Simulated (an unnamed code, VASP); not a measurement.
## AlN: VASP beside the unnamed code

One calculation is typed for both programs; each brings its own data sets and cutoff. How far apart do they land?

Calculated with the unnamed code; plane waves, with VASP 6.6.1 beside it; elastic constants at PBE.

## Step 1: The starting structure

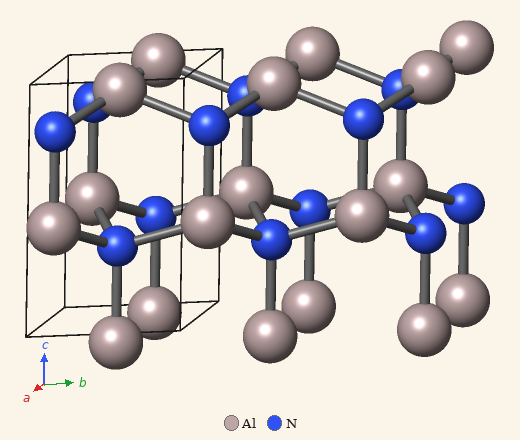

The starting structure, seen slightly off an axis (aluminium light grey, nitrogen blue). 2×3×1 cells are drawn. Some periodic images of atoms are drawn too.

## Step 2: VASP: elastic constants, PBE

Elastic constants are differences of stresses under small strains, so they test the stress and the mesh.

Lines of VASP's logs that name or quote its potential files are left out.

INCAR reads:

```
SYSTEM = AlN
PREC = Accurate
ENCUT = 800
EDIFF = 1E-07
NELM = 100
ISMEAR = 0
SIGMA = 0.03
LREAL = .FALSE.
ALGO = Normal
GGA = PE
NBANDS = 14
LORBIT = 11
LWAVE = .FALSE.
LCHARG = .FALSE.
KPAR = 8
IBRION = 6
NFREE = 2
POTIM = 0.015
ISIF = 3
NSW = 1
```

POSCAR reads:

```
AlN
1.0
    3.1442049397      0.0000000000      0.0000000000
   -1.5721024700      2.7229613526      0.0000000000
    0.0000000000      0.0000000000      5.0413791979
Al N
2 2
Direct
    0.6666666667      0.3333333333      0.5017526443
    0.3333333333      0.6666666667      0.0017526443
    0.6666666667      0.3333333333      0.8832473557
    0.3333333333      0.6666666667      0.3832473557
```

KPOINTS reads:

```
Automatic mesh
0
Gamma
8 8 4
0 0 0
```

Potentials, in the order of the species: Al and N (PBE family, release 64).

The run is started by

```bash
mpirun -np 8 vasp_std
```

Numbers of over 12 decimals in the logs are rounded to 6 here.

Log:

```text
[banner, memory and clock lines left out]
running    8 mpi-ranks, on    1 nodes
 distrk:  each k-point on    1 cores,    8 groups
 distr:  one band on    1 cores,    1 groups

 POSCAR found type information on POSCAR AlN
 POSCAR found :  2 types and       4 ions
|                                                                             |
|           W    W    AA    RRRRR   N    N  II  N    N   GGGG   !!!           |
|           W    W   A  A   R    R  NN   N  II  NN   N  G    G  !!!           |
|           W    W  A    A  R    R  N N  N  II  N N  N  G       !!!           |
|           W WW W  AAAAAA  RRRRR   N  N N  II  N  N N  G  GGG   !            |
|           WW  WW  A    A  R   R   N   NN  II  N   NN  G    G                |
|           W    W  A    A  R    R  N    N  II  N    N   GGGG   !!!           |
|                                                                             |
|     For optimal performance we recommend to set                             |
|       NCORE = 2 up to number-of-cores-per-socket                            |
|     NCORE specifies how many cores store one orbital (NPAR=cpu/NCORE).      |
|     This setting can greatly improve the performance of VASP for DFT.       |
|     The default, NCORE=1 might be grossly inefficient on modern             |
|     multi-core architectures or massively parallel machines. Do your        |
|     Unfortunately you need to use the default for GW and RPA                |
|     calculations (for HF NCORE is supported but not extensively tested      |
|     yet).                                                                   |
|                                                                             |

 LDA part: xc-table for (Slater+PW92), standard interpolation
 POSCAR, INCAR and KPOINTS ok, starting setup
 FFT: planning ... GRIDC
 FFT: planning ... GRID_SOFT
 FFT: planning ... GRID
 WAVECAR not read
 entering main loop
       N       E                     dE             d eps       ncg     rms          rms(c)
DAV:   1     0.628513882996E+02    0.62851E+02   -0.93204E+03   840   0.143E+03
DAV:   2    -0.286770673104E+02   -0.91528E+02   -0.83190E+02  1120   0.277E+02
DAV:   3    -0.343627539225E+02   -0.56857E+01   -0.56586E+01  1170   0.740E+01
DAV:   4    -0.344223606323E+02   -0.59607E-01   -0.59586E-01   960   0.907E+00
DAV:   5    -0.344233403851E+02   -0.97975E-03   -0.97913E-03  1146   0.113E+00    0.120E+01
DAV:   6    -0.297548465948E+02    0.46685E+01   -0.13235E+01  1086   0.314E+01    0.404E+00
DAV:   7    -0.297990053330E+02   -0.44159E-01   -0.80248E-01   906   0.675E+00    0.287E+00
DAV:   8    -0.297926823542E+02    0.63230E-02   -0.77397E-02  1032   0.321E+00    0.610E-01
DAV:   9    -0.297863784339E+02    0.63039E-02   -0.16800E-02  1158   0.108E+00    0.269E-01
DAV:  10    -0.297871694839E+02   -0.79105E-03   -0.42977E-03  1014   0.524E-01    0.194E-01
DAV:  11    -0.297869023765E+02    0.26711E-03   -0.69774E-04  1104   0.229E-01    0.424E-02
DAV:  12    -0.297869063901E+02   -0.40136E-05   -0.35860E-05  1080   0.524E-02    0.131E-02
DAV:  13    -0.297869056023E+02    0.78775E-06   -0.15249E-05  1074   0.372E-02    0.591E-03
DAV:  14    -0.297869055255E+02    0.76877E-07   -0.70809E-07  1038   0.665E-03
   1 F= -.29786906E+02 E0= -.29786906E+02  d E =-.116459E-12
[... from here on, the cycles between the ionic steps are left out ...]
   2 F= -.29763027E+02 E0= -.29763027E+02  d E =-.847965E-17
  12 F= -.29783193E+02 E0= -.29783193E+02  d E =-.912545E-24
  13 F= -.29783193E+02 E0= -.29783193E+02  d E =-.942900E-24
  14 F= -.29785293E+02 E0= -.29785293E+02  d E =-.185500E-25
  15 F= -.29785293E+02 E0= -.29785293E+02  d E =-.188495E-25
  16 F= -.29784726E+02 E0= -.29784726E+02  d E =-.519795E-14
  17 F= -.29784679E+02 E0= -.29784679E+02  d E =-.427913E-20
  18 F= -.29785287E+02 E0= -.29785287E+02  d E =-.480310E-25
  19 F= -.29785287E+02 E0= -.29785287E+02  d E =-.411459E-25
  20 F= -.29784826E+02 E0= -.29784826E+02  d E =-.138076E-20
 Finite differences progress:
  Degree of freedom:  10/ 10
  Displacement:        1/  2
  Total:              19/ 20
 bond charge predicted
       N       E                     dE             d eps       ncg     rms          rms(c)
DAV:   1    -0.297870103687E+02   -0.21845E-02   -0.33064E+00   980   0.143E+01    0.291E-01
DAV:   2    -0.297856907876E+02    0.13196E-02   -0.22623E-02  1298   0.137E+00    0.140E-01
DAV:   3    -0.297848544532E+02    0.83633E-03   -0.20830E-03  1196   0.459E-01    0.389E-02
DAV:   4    -0.297848893894E+02   -0.34936E-04   -0.53237E-04  1262   0.201E-01    0.251E-02
DAV:   5    -0.297848876023E+02    0.17871E-05   -0.60180E-06  1328   0.261E-02    0.115E-02
DAV:   6    -0.297848875742E+02    0.28058E-07   -0.17538E-06  1238   0.135E-02    0.226E-03
DAV:   7    -0.297848875776E+02   -0.34187E-08   -0.20340E-07  1126   0.596E-03
  21 F= -.29784888E+02 E0= -.29784888E+02  d E =-.217257E-14
 Finite differences progress:
  Degree of freedom:  10/ 10
  Displacement:        2/  2
  Total:              20/ 20
```

Hardware: 8 MPI ranks of Intel Xeon 6975P-C (Granite Rapids), shared host.

OUTCAR, selected parts (step 2):

```text
ion  position               nearest neighbor table
   1  0.667  0.333  0.502-   4 1.91   4 1.91   4 1.91   3 1.92   2 3.11   2 3.11   2 3.11   2 3.11
                             2 3.11   2 3.11
   2  0.333  0.667  0.002-   3 1.91   3 1.91   3 1.91   4 1.92   1 3.11   1 3.11   1 3.11   1 3.11
                             1 3.11   1 3.11
   3  0.667  0.333  0.883-   2 1.91   2 1.91   2 1.91   1 1.92
   4  0.333  0.667  0.383-   1 1.91   1 1.91   1 1.91   2 1.92

  LATTYP: Found a hexagonal cell.
 ALAT       =     3.1442049397
 C/A-ratio  =     1.6033875955

 Subroutine GETGRP returns: Found 12 space group operations
 (whereof  6 operations were pure point group operations)

The static configuration has the point symmetry C_3v.
 The point group associated with its full space group is C_6v.

 Found     30 irreducible k-points:

   k-points           NKPTS =     30   k-points in BZ     NKDIM =     30   number of bands    NBANDS=     14

   dimension x,y,z NGX =    30 NGY =   30 NGZ =   48
   dimension x,y,z NGXF=    60 NGYF=   60 NGZF=   96

   ENCUT  =  800.0 eV  58.80 Ry    7.67 a.u.   7.25  7.25 11.63*2*pi/ulx,y,z

   NELECT =      16.0000    total number of electrons

 k-points in reciprocal lattice and weights: Automatic mesh
   0.00000000  0.00000000  0.00000000       0.004
   0.12500000  0.00000000  0.00000000       0.023
   0.25000000  0.00000000  0.00000000       0.023
   0.37500000 -0.00000000  0.00000000       0.023
   0.50000000  0.00000000  0.00000000       0.012
   0.12500000  0.12500000  0.00000000       0.023
   0.25000000  0.12500000  0.00000000       0.047
   0.37500000  0.12500000  0.00000000       0.047
   0.25000000  0.25000000  0.00000000       0.023
[...]
0.25000000  0.25000000  0.50000000       0.023
   0.37500000  0.25000000  0.50000000       0.023

 average (electrostatic) potential at core
       1 -72.0858       2 -72.1330       3 -60.2795       4 -60.2846

 E-fermi :   5.9590

 k-point     1 :       0.0000    0.0000    0.0000
  band No.  band energies     occupation
    ...
      4       5.0080      2.00000
      5       5.0080      2.00000
      6       5.6480      2.00000
      7       5.6480      2.00000
      8       5.8116      2.00000
      9       9.7621      0.00000
     10      12.2271      0.00000
     11      16.1665      0.00000
     12      16.7687      0.00000
     13      16.7687      0.00000
    ...

 k-point     2 :       0.1250    0.0000    0.0000
  band No.  band energies     occupation
    ...
      4       4.1514      2.00000
      5       4.7720      2.00000
      6       4.8187      2.00000
      7       5.6075      2.00000
      8       5.7234      2.00000
      9      10.6056      0.00000
     10      12.9613      0.00000
     11      15.4048      0.00000
     12      15.7225      0.00000
     13      17.3060      0.00000
    ...

 k-point     3 :       0.2500    0.0000    0.0000
  band No.  band energies     occupation
    ...
      4       2.4634      2.00000
      5       3.4114      2.00000
      6       4.3178      2.00000
      7       5.3867      2.00000
      8       5.4416      2.00000
      9      11.7968      0.00000
     10      13.2571      0.00000
     11      13.7561      0.00000
     12      15.5938      0.00000
     13      17.2443      0.00000
    ...

  Total       -0.8403449     -0.8403449     -0.5613618      0.0000000      0.0000000     -0.0000000
  in kB      -31.1936691    -31.1936691    -20.8377943      0.0000000      0.0000000     -0.0000000
  external PRESSURE =     -27.7417108 kB  Pullay stress =       0.0000000 kB

  energy-cutoff  :      800.00
  volume of cell :       43.16
      direct lattice vectors                 reciprocal lattice vectors
     3.144204940  0.000000000  0.000000000     0.318045426  0.183623612  0.000000000
    -1.572102470  2.722961353  0.000000000     0.000000000  0.367247225  0.000000000
     0.000000000  0.000000000  5.041379198     0.000000000  0.000000000  0.198358418

 POSITION                                       TOTAL-FORCE (eV/Angst)
 -----------------------------------------------------------------------------------
      1.57210      0.90765      2.52953        -0.000000      0.000000     -0.084132
     -0.00000      1.81531      0.00884         0.000000     -0.000000     -0.086831
      1.57210      0.90765      4.43778        -0.000000      0.000000      0.275837
     -0.00000      1.81531      1.93210        -0.000000      0.000000     -0.104874
 -----------------------------------------------------------------------------------
    total drift:                               -0.000000     -0.000000      0.000588

  FREE ENERGIE OF THE ION-ELECTRON SYSTEM (eV)
  ---------------------------------------------------
  free  energy   TOTEN  =       -29.7848875776 eV

  energy  without entropy=      -29.7848875776  energy(sigma->0) =      -29.78488758

  SYMMETRIZED ELASTIC MODULI (kBar)
 Direction    XX          YY          ZZ          XY          YZ          ZX
 --------------------------------------------------------------------------------
 XX        4229.5233    911.2769    597.3030     -0.0000      0.0000      0.0000
 YY         911.2769   4229.5233    597.3030     -0.0000      0.0000      0.0000
 ZZ         597.3030    597.3030   4173.1305     -0.0000      0.0000      0.0000
 XY          -0.0000     -0.0000     -0.0000   1659.1232      0.0000      0.0000
 YZ          -0.0000      0.0000      0.0000      0.0000   1226.7383     -0.0000
 ZX          -0.0000      0.0000      0.0000      0.0000     -0.0000   1226.7384
 --------------------------------------------------------------------------------

 Eigenvectors and eigenvalues of the dynamical matrix
 ----------------------------------------------------

   1 f  =   20.866460 THz   131.107837 2PiTHz  696.030197 cm-1    86.296707 meV
             X         Y         Z           dx          dy          dz
      1.572102  0.907654  2.529525    -0.000000    0.000000   -0.026534
     -0.000000  1.815308  0.008836    -0.000000   -0.000000    0.026534
      1.572102  0.907654  4.452785     0.000000    0.000000   -0.706609
     -0.000000  1.815308  1.932095     0.000000    0.000000    0.706609

   2 f  =   19.064444 THz   119.785434 2PiTHz  635.921397 cm-1    78.844169 meV
             X         Y         Z           dx          dy          dz
      1.572102  0.907654  2.529525     0.182643   -0.370721   -0.000000
     -0.000000  1.815308  0.008836     0.182643   -0.370721    0.000000
      1.572102  0.907654  4.452785    -0.253573    0.514692    0.000000
     -0.000000  1.815308  1.932095    -0.253573    0.514692    0.000000

   3 f  =   19.064444 THz   119.785434 2PiTHz  635.921397 cm-1    78.844169 meV
             X         Y         Z           dx          dy          dz
      1.572102  0.907654  2.529525    -0.370721   -0.182643   -0.000000
     -0.000000  1.815308  0.008836    -0.370721   -0.182643    0.000000
      1.572102  0.907654  4.452785     0.514692    0.253573   -0.000000
     -0.000000  1.815308  1.932095     0.514692    0.253573   -0.000000

   4 f  =   18.653118 THz   117.200999 2PiTHz  622.201056 cm-1    77.143064 meV
             X         Y         Z           dx          dy          dz
      1.572102  0.907654  2.529525    -0.167080    0.339130    0.000000
     -0.000000  1.815308  0.008836     0.167080   -0.339130   -0.000000
      1.572102  0.907654  4.452785    -0.264089    0.536034   -0.000000
     -0.000000  1.815308  1.932095     0.264089   -0.536034   -0.000000

   5 f  =   18.653118 THz   117.200999 2PiTHz  622.201056 cm-1    77.143064 meV
             X         Y         Z           dx          dy          dz
      1.572102  0.907654  2.529525     0.339130    0.167080    0.000000
     -0.000000  1.815308  0.008836    -0.339130   -0.167080   -0.000000
      1.572102  0.907654  4.452785     0.536034    0.264089    0.000000
     -0.000000  1.815308  1.932095    -0.536034   -0.264089    0.000000

   6 f  =   17.476515 THz   109.808183 2PiTHz  582.953794 cm-1    72.277026 meV
             X         Y         Z           dx          dy          dz
      1.572102  0.907654  2.529525     0.000000   -0.000000    0.413216
     -0.000000  1.815308  0.008836     0.000000    0.000000    0.413216
      1.572102  0.907654  4.452785     0.000000   -0.000000   -0.573805
     -0.000000  1.815308  1.932095    -0.000000    0.000000   -0.573805

   7 f  =   15.826467 THz    99.440625 2PiTHz  527.914115 cm-1    65.452979 meV
             X         Y         Z           dx          dy          dz
      1.572102  0.907654  2.529525    -0.000000   -0.000000    0.706609
     -0.000000  1.815308  0.008836     0.000000    0.000000   -0.706609
      1.572102  0.907654  4.452785    -0.000000   -0.000000   -0.026534
     -0.000000  1.815308  1.932095     0.000000    0.000000    0.026534

   8 f  =    7.113315 THz    44.694278 2PiTHz  237.274657 cm-1    29.418295 meV
             X         Y         Z           dx          dy          dz
      1.572102  0.907654  2.529525     0.264090   -0.536033    0.000000
     -0.000000  1.815308  0.008836    -0.264090    0.536033    0.000000
      1.572102  0.907654  4.452785    -0.167081    0.339130    0.000000
     -0.000000  1.815308  1.932095     0.167081   -0.339130    0.000000

   9 f  =    7.113315 THz    44.694278 2PiTHz  237.274657 cm-1    29.418295 meV
             X         Y         Z           dx          dy          dz
      1.572102  0.907654  2.529525     0.536033    0.264090    0.000000
     -0.000000  1.815308  0.008836    -0.536033   -0.264090   -0.000000
      1.572102  0.907654  4.452785    -0.339130   -0.167081   -0.000000
     -0.000000  1.815308  1.932095     0.339130    0.167081    0.000000

  10 f/i=    0.001053 THz     0.006618 2PiTHz    0.035132 cm-1     0.004356 meV
             X         Y         Z           dx          dy          dz
      1.572102  0.907654  2.529525    -0.272443   -0.504958   -0.000000
     -0.000000  1.815308  0.008836    -0.272443   -0.504958   -0.000000
      1.572102  0.907654  4.452785    -0.196235   -0.363710   -0.000000
     -0.000000  1.815308  1.932095    -0.196235   -0.363710   -0.000000

  11 f/i=    0.001053 THz     0.006618 2PiTHz    0.035132 cm-1     0.004356 meV
             X         Y         Z           dx          dy          dz
      1.572102  0.907654  2.529525    -0.504958    0.272443   -0.000000
     -0.000000  1.815308  0.008836    -0.504958    0.272443   -0.000000
      1.572102  0.907654  4.452785    -0.363710    0.196235   -0.000000
     -0.000000  1.815308  1.932095    -0.363710    0.196235   -0.000000

  12 f/i=    0.002627 THz     0.016504 2PiTHz    0.087617 cm-1     0.010863 meV
             X         Y         Z           dx          dy          dz
      1.572102  0.907654  2.529525     0.000000   -0.000000   -0.573805
     -0.000000  1.815308  0.008836     0.000000   -0.000000   -0.573805
      1.572102  0.907654  4.452785     0.000000   -0.000000   -0.413216
     -0.000000  1.815308  1.932095     0.000000   -0.000000   -0.413216

 ELASTIC MODULI CONTR FROM IONIC RELAXATION (kBar)
 Direction    XX          YY          ZZ          XY          YZ          ZX
 --------------------------------------------------------------------------------
 XX        -563.9858    285.5537    309.5907      0.0000      0.0000     -0.0000
 YY         285.5537   -563.9858    309.5907      0.0000     -0.0000      0.0000
 ZZ         309.5907    309.5907   -688.4722     -0.0000     -0.0000     -0.0000
 XY           0.0000      0.0000     -0.0000   -424.7697     -0.0000     -0.0000
 YZ          -0.0000      0.0000     -0.0000     -0.0000   -109.2581      0.0000
 ZX           0.0000     -0.0000     -0.0000      0.0000      0.0000   -109.2581
 --------------------------------------------------------------------------------

 TOTAL ELASTIC MODULI (kBar)
 Direction    XX          YY          ZZ          XY          YZ          ZX
 --------------------------------------------------------------------------------
 XX        3665.5375   1196.8306    906.8937     -0.0000      0.0000     -0.0000
 YY        1196.8306   3665.5375    906.8937     -0.0000     -0.0000      0.0000
 ZZ         906.8937    906.8937   3484.6583     -0.0000     -0.0000     -0.0000
 XY          -0.0000     -0.0000     -0.0000   1234.3535     -0.0000     -0.0000
 YZ          -0.0000      0.0000     -0.0000     -0.0000   1117.4802     -0.0000
 ZX           0.0000     -0.0000     -0.0000      0.0000     -0.0000   1117.4803
 --------------------------------------------------------------------------------

 total charge
# of ion       s       p       d       tot
------------------------------------------
    1        0.364   0.424   0.000   0.788
    2        0.364   0.424   0.000   0.788
    3        1.217   2.583   0.000   3.800
    4        1.217   2.583   0.000   3.800
--------------------------------------------------
tot          3.162   6.013   0.000   9.175

[... 2 further parts left out ...]
```

CONTCAR:

```
AlN
   1.00000000000000
     3.1442049396999998    0.0000000000000000    0.0000000000000000
    -1.5721024699999999    2.7229613526000001    0.0000000000000000
     0.0000000000000000    0.0000000000000000    5.0413791979000004
  Al              N
     2     2
Direct
     0.6666666667000030    0.3333333332999970    0.5017526442999980
     0.3333333332999970    0.6666666667000030    0.0017526442999980
     0.6666666667000030    0.3333333332999970    0.8802719794366457
     0.3333333332999970    0.6666666667000030    0.3832473557000000
```

(Part 1 of 2 ends here.)

[Lines on the potential files, build, host, timing and source positions are cut from VASP's logs without a mark.]

[Logs are printed without paths, hosts, clocks, repeated set-up lines and the standing remarks that a program may print on its own settings, such as how far it seeks lower states.]

[Hosts, paths, dates, database ids (printed as entryN), source tags and the programs' standing remarks are cut or masked in the printed files.]
